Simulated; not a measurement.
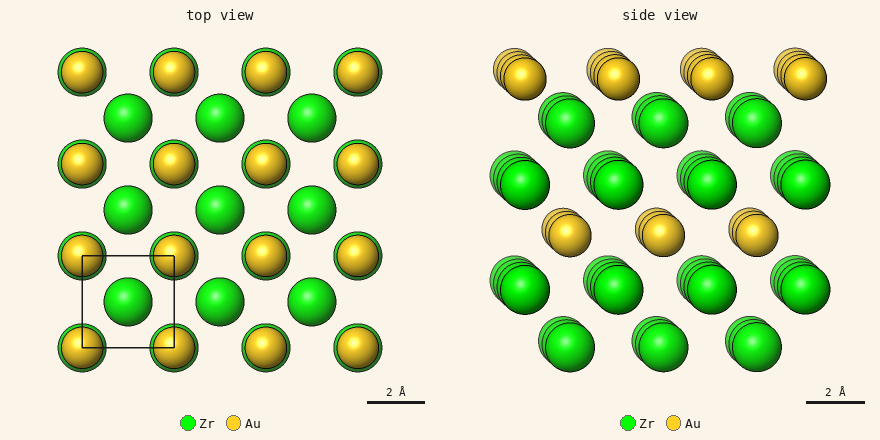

Zr2Au(001) (I4/mmm bulk, 6 atomic planes (those closer than 0.6 Å count as one), 9 Å, Au-terminated), seen from above and from the side.

Computed with an electronic-structure code, DFT PBEsol, scalar-relativistic, plane waves, PAW. Cutoff 420 eV, 18 × 18 k-points, Gaussian smearing 0.1 eV, dipole correction. The slab is a cut without reconstruction beyond its cell, at the source's lattice constants, with its lower half held fixed and the rest relaxed. No spin polarisation. Spin–orbit coupling is left out; with Au it can shift levels and gaps. The run couldn't confirm all of its levels under its output density. The run warns that the functional's potential is rough in the thin density of the vacuum, where the tip is; weak contrasts and barriers may feel it.

The STM signal is simulated in the Tersoff–Hamann approximation. Bias windows are sharp sums over the levels of the k mesh.

```cif
data_structure
_symmetry_space_group_name_H-M 'P 1'
_symmetry_Int_Tables_number 1
_cell_length_a 3.2720
_cell_length_b 3.2720
_cell_length_c 27.6600
_cell_angle_alpha 90.000
_cell_angle_beta 90.000
_cell_angle_gamma 90.000
_cell_volume 296.13
loop_
_atom_site_label
_atom_site_type_symbol
_atom_site_fract_x
_atom_site_fract_y
_atom_site_fract_z
_atom_site_occupancy
Zr1 Zr 0.50000 0.50000 0.32538 1
Zr2 Zr 0.00000 0.00000 0.40022 1
Au1 Au 0.50000 0.50000 0.46674 1
Zr3 Zr 0.00000 0.00000 0.53306 1
Zr4 Zr 0.50000 0.50000 0.60882 1
Au2 Au 0.00000 0.00000 0.66704 1
```

The last single point, restarted from the relaxation's density, took 2.7 min on 1 thread of Arm Neoverse V2 (shared host), peak memory 0.97 GiB.

### Describe the constant-current image at a set point of 9.0 × 10⁻⁷ e/Å³ at a sample bias of −1.00 V.

The brightest spots lie over the top Au atoms; the darkest points are over the sites above the Zr atoms 1.6 Å below the top plane. The corrugation is 7 pm at a mean tip height of 5.0 Å. So weak a contrast (7 pm) depends on the k-mesh and on the tip.

### Describe the constant-current image at a set point of 3.0 × 10⁻⁶ e/Å³ at a sample bias of +1.00 V.

The brightest spots lie over the top Au atoms; the darkest points are over the sites above the Zr atoms 1.6 Å below the top plane. The corrugation is 4 pm at a mean tip height of 5.0 Å. So weak a contrast (4 pm) depends on the k-mesh and on the tip.

The computed images, with the atoms seen from above drawn over one corner (deeper ones smaller):

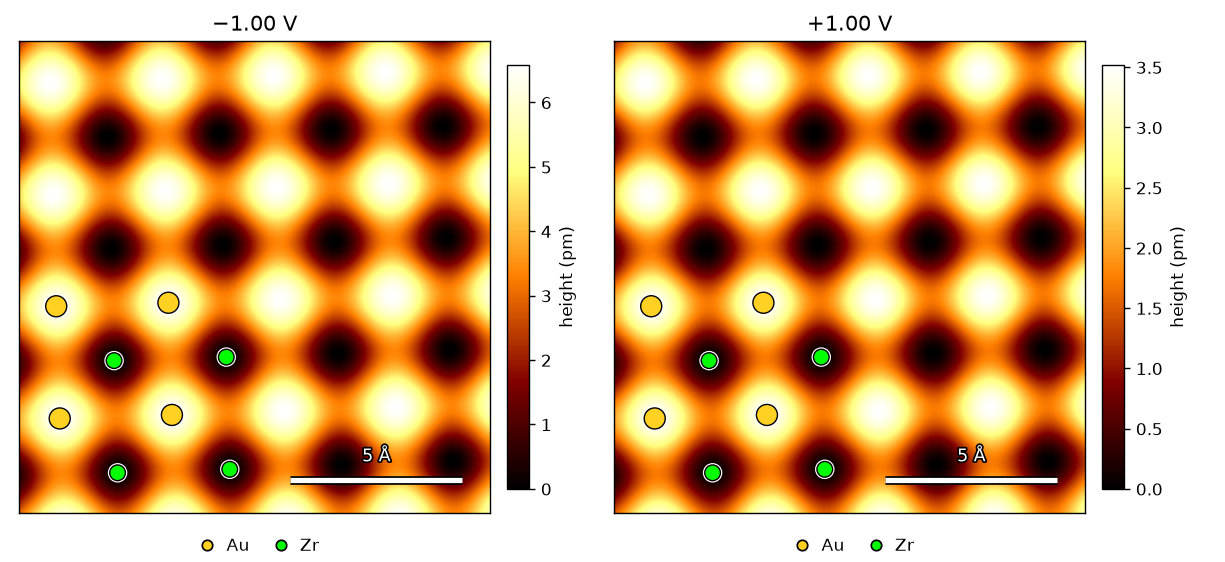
